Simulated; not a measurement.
# Charge state −1 of Na_Mg in MgO (Fm-3m), part 2 of 2

One charge state (−1) of a substitutional impurity in MgO (Fm-3m), run in a cell of 54 host atoms with 1 Mg taken out and 1 Na put in.

Plane-wave PAW DFT, r2SCAN; relaxation and single points of a defect supercell at fixed charge in a uniform background.

So far: The structure; Relaxing the atoms, r2SCAN.

## 3. Levels and charges at this geometry

Level of this step: plane-wave PAW DFT, r2SCAN; single point of a charged defect supercell on the structure relaxed with r2SCAN; PAW set soft_1.

Defect states can disperse in a cell of this size, so the energy is taken again at a 2×2×2 shifted mesh, on the relaxed structure. This run also reports how far each state near the gap is spread.

The sampling is now a 2×2×2 shifted mesh.

The input, qm1.point/input.yaml:

```yaml
crystal:
  checkpoint: "../qm1.relax.run"
  host: checkpoint
total_charge: -1
basis:
  ecutwfc: 500
  xc_grid: 2
hamiltonian:
  xc: r2scan
  pseudopotentials: { kind: paw, paw: { folder: soft_1 } }
kpoints:
  mp_grid: { grid: [2, 2, 2], shift: [0.5, 0.5, 0.5] }
scf:
  occupations: { method: fermi_dirac, width: 0.01 }
  max_iter: 100
output:
  forces: true
  eigenvalues: true
  charged_corrections:
    epsilon: 3.24
    static_epsilon: 10.37
    defect_position: [0.666667, 0.666667, 0.333333]
  eigenstates: { localisation: true }
  populations: true
  band_densities: [{ bands: [v1, v1] }, { bands: [c1, c1] }]
  write_density: true
  write_potential: true
  volumetric_format: npy
checkpoint:
  read: "../qm1.relax.run"
  write: "../qm1.point.run"
  compress: false
  write_wavefunctions: false
  write_every: 100000
```

Run with:

```
$ dft run input.yaml --threads 4 --pin off --max-ram 7536MiB --backend cpu --events-out ev --progress --plain --runs-dir out
```

Numbers of over 12 decimals in the logs are rounded to 6 here.

The log of the run:

```text
[...]
Warning: the atoms were moved onto the symmetric positions of the space group found under crystal.symmetry.tolerance 1.0e-5 (fractional; [...]
Warning: checkpoint.read: the run can stay near the saved state's solution: 52 site(s) moved relative to the saved geometry (max |Δs| = 7.460e-6 fractional); [...]
crystal.checkpoint: the structure is that of <dir>, a `relax` run, at its step 5: its result, under r2scan at a charge of -1 e; 54 atoms read, 0 with a starting moment; crystal.structure_sha256 for this input is
[...]
Crystal: 54 atoms, lattice volume = 502.776 Å³
Basis set: ecut = 500 eV, 12675 PW (Γ), exchange–correlation on 144×144×144 points (8 copies of the dense FFT grid, shifted against one another)
Bands: 270, of which v1, the nominal top of the filled ones, is band 216 counted from 1 (215 counted from 0)
Symmetry: 1 space group operations
k-points: 4 of 8 (time reversal used)
[...]
SCF iter   6: F=-67004.408355 eV  HF=-67004.408355 eV  |F-HF|=2.52e-8  |Δ(HF+E_count)|=   6.67e-8  Δρ=4.22e-6  dr2=4.92e-8  dr2_τ=8.19e-9  ethr=2.31e-11  ⟨swp⟩=10.2  Hψ=6758  notcnv=0
SCF 1 converged in 6 iterations: F = -67004.408355 eV  dr2 = 4.92e-8
[...]
SCF converged after 6 iterations
Free energy (F): -67004.408355 eV
[...]
Internal energy: -67004.408355 eV  (E = F + TS)
E sigma→0 (E₀):  -67004.408355 eV
Fermi energy:    10.710102 eV
[...]
--- Forces (eV/Å), atoms counted from 1 ---
  atom   1  Mg    -0.00050010    -0.00016576     0.00413997
  atom   2  O     -0.00325602    -0.00303198     0.00052005
  [... 10 atoms left out ...]
  atom  13  Mg     0.00169703     0.00048306    -0.00179577
  [... 14 atoms left out ...]
  atom  28  O      0.00561621     0.00564020     0.01943494
  [... 3 atoms left out ...]
  atom  32  O      0.00561595     0.02049420     0.00557473
  [... 1 atom left out ...]
  atom  34  O     -0.01965031    -0.00556999    -0.00563129
  [... 2 atoms left out ...]
  atom  37  Mg     0.00016359     0.00182483    -0.00179766
  [... 6 atoms left out ...]
  atom  44  O      0.02003793     0.00563948     0.00557661
  [... 1 atom left out ...]
  atom  46  O     -0.00559315    -0.01935162    -0.00563243
  [... 2 atoms left out ...]
  atom  49  Mg    -0.00156393    -0.00143696    -0.00285110
  atom  50  O     -0.00559173    -0.00556776    -0.02034325
  atom  51  Na     0.00041253     0.00121282    -0.00096515
  [... 3 atoms left out ...]
  max |Σ_I F_I| component: 2.51e-2 eV/Å
--- Charged-cell corrections in eV (Makov–Payne, q = -1.000 e, ε = 3.240 of the electrons, 10.370 with the ions) ---
[...]
E_corr1          = +0.807157  (monopole, q²α_M/2εL)
  F Makov-Payne    = n/a  (the rows are of the electrons' constant alone; dft place-levels tells what screens the charge)
[...]
--- Band table (eV) ---
[...]
[... further k-points left out ...]
--- Löwdin populations: 54 sites ---
  site symbol       q [e]
     0     Mg      8.4393
     1      O      7.4304
  [... 10 atoms left out ...]
    12     Mg      8.4350
  [... 14 atoms left out ...]
    27      O      7.4284
  [... 3 atoms left out ...]
    31      O      7.4284
  [... 1 atom left out ...]
    33      O      7.4284
  [... 2 atoms left out ...]
    36     Mg      8.4350
  [... 6 atoms left out ...]
    43      O      7.4284
  [... 1 atom left out ...]
    45      O      7.4284
  [... 2 atoms left out ...]
    48     Mg      8.4350
    49      O      7.4284
    50     Na      8.3165
  [... 3 atoms left out ...]
  spilling = 0.008600 (of n_electrons = 432.000000)
--- Band densities, each state counted as filled ---
  window                                       electrons  max residual (eV)  cut levels
  bands: [v1, v1]                               2.000000             2.1e-9           1
  bands: [c1, c1]                               2.000000             2.2e-4           0
```

Wall time 46 s (4 threads of Intel Xeon Platinum 8375C at 2.90GHz (Ice Lake), shared host); peak memory 3.4 GiB; 2.7 min of CPU time.

Reading the cycles: dr2 is the Hartree energy of the density residual (eV), the measure of convergence; HF is the Harris–Foulkes estimate of the energy, which meets the free energy F at convergence.

Under r2SCAN at a 2×2×2 shifted mesh the largest force component on this structure is 0.02 eV/Å.

States next to the filling edge at the first k-point, on the run's own zero (eigenstates.tsv). The participation number counts the atoms that a state is spread over, of 54; bands count from 0.

```tsv
spin	band	energy (eV)	occupation	participation	largest share on	share
both	210	7.188	2.00	23.5	O34	0.07
both	211	7.270	2.00	19.2	O28	0.08
both	212	7.396	2.00	13.1	O32	0.15
both	213	7.396	2.00	13.1	O34	0.15
both	214	7.633	2.00	23.6	O32	0.08
both	215	7.633	2.00	23.6	O34	0.08
both	216	13.780	0.00	53.5	O6	0.02
both	217	15.704	0.00	52.9	O8	0.02
both	218	16.374	0.00	48.9	O6	0.04
both	219	16.451	0.00	48.5	O8	0.03
both	220	16.451	0.00	48.5	O20	0.03
```

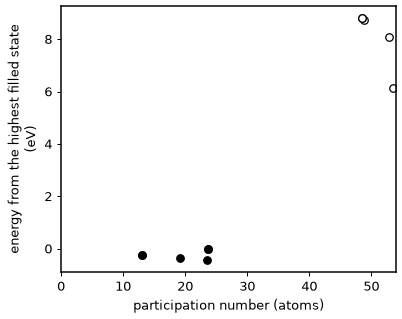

States next to the filling edge at the first k-point: energy against spread. Filled marks are occupied, open marks empty.

Under r2SCAN at the first k-point of a 2×2×2 shifted mesh, the highest filled state is spread over 24 of 54 atoms, and the lowest empty one, 6.15 eV above it, is spread over 53 of 54 atoms.

Löwdin populations of the atoms near the centre, and their excess over far atoms of the same element, which can also hold differences between inequivalent host sites (the log counts sites from 0):

```tsv
atom	distance from the centre (Å)	electrons	excess
Na51	0.00	8.316	-
O32	2.20	7.428	-0.002
O50	2.21	7.428	-0.002
O44	2.21	7.428	-0.002
O34	2.21	7.428	-0.002
O28	2.21	7.428	-0.002
O46	2.21	7.428	-0.002
Mg37	2.95	8.435	-0.004
```

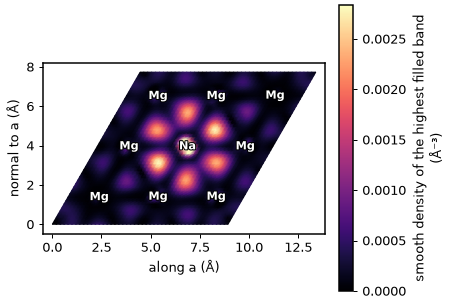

Smooth density of the highest filled band in the ac plane at fractional y = 0.667, through the centre, with atoms of Mg and Na within 0.45 Å of it.

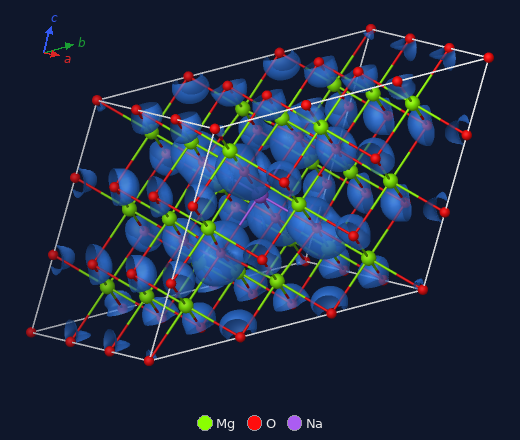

Surface of smooth density of the highest filled band = 0.011 Å⁻³, which holds about 70 % of the integral of its size. Bonds to atoms that aren't drawn are left out.

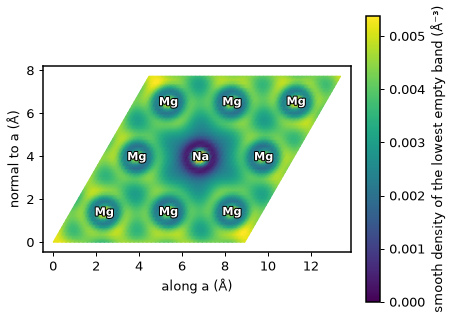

Smooth density of the lowest empty band in the ac plane at fractional y = 0.667, through the centre, with atoms of Mg and Na within 0.45 Å of it.

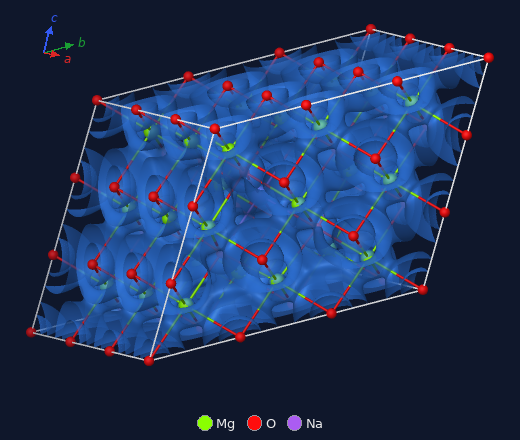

Surface of smooth density of the lowest empty band = 0.0036 Å⁻³, which holds about 70 % of the integral of its size. Bonds to atoms that aren't drawn are left out.

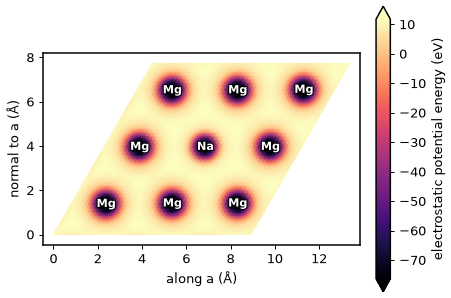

Electrostatic potential energy in the ac plane at fractional y = 0.667, through the centre, with atoms of Mg and Na within 0.45 Å of it. With pseudopotentials it is smooth inside the atoms' cores, unlike the true potential.

From the caveats of place-levels on the r2SCAN run of this state at a 2×2×2 shifted mesh, each cut to its opening words:

- charge −1: it parts from the run at its places by a charge that spreads by about 2.5 Å along one vector (1.3 Å or more is wide), by its potential at epsilon 3.24, taken [...]
- charge −1: its alignment with the host at atomic sites is doubtful: the cell is too small to show whether the defect's potential has decayed: take a larger one

## 4. Results

```
charge                                                                 : −1
total moment                                                           : none, the run has no spin polarisation
energy gained in the first finished relaxation of this state as set up : 1.51 eV, from the randomly displaced start
largest displacement from the ideal sites                              : 0.10 Å
neighbours of Na51                                                     : O 2.21, O 2.21, O 2.21, O 2.21, O 2.21, O 2.21 Å
move of Na51 off its site                                              : 0.00 Å
highest filled state at the first k-point                              : spread over 24 of 54 atoms
lowest empty state at the first k-point                                : 6.15 eV above it, spread over 53 of 54 atoms
```

At charge −1 the cell relaxes by 1.51 eV from its start (a figure that depends in part on that start) in its first finished relaxation; after the last one (r2SCAN) atoms stand up to 0.10 Å from the ideal sites; at the first k-point the highest filled state is spread over 24 of 54 atoms and the lowest empty one lies 6.15 eV above it. place-levels (r2SCAN) holds charge −1 at 0 μB, and puts (0/−1) at 0.20 eV above the valence top, with a gap of 5.68 eV. The energy fell by 1.510 eV from the randomly displaced start; against the sites as typed, O44 ends farthest off, by 0.10 Å, once the mean shift is taken out. Against a neutral run at the same places, place-levels reads the difference in charge as wide (2.50 Å where it is widest against the cell, wide from 1.26 Å); the carrier so read can be that of either run. What this leaves open: the images are only 8.9 Å apart; r2SCAN makes the gap too small and tends to spread out bound carriers.

[Logs are printed without paths, hosts, clocks, repeated set-up lines and the standing remarks that a program may print on its own settings, such as how far it seeks lower states.]

[Hosts, paths, dates, database ids (printed as entryN), source tags and the programs' standing remarks are cut or masked in the printed files.]

[A defect's name tells the site on which it was built; relaxed atoms can leave that site.]

[For some hosts the program warned that the k-mesh of the response run may be too coarse for force constants and the static dielectric constant; such warnings are not shown here.]
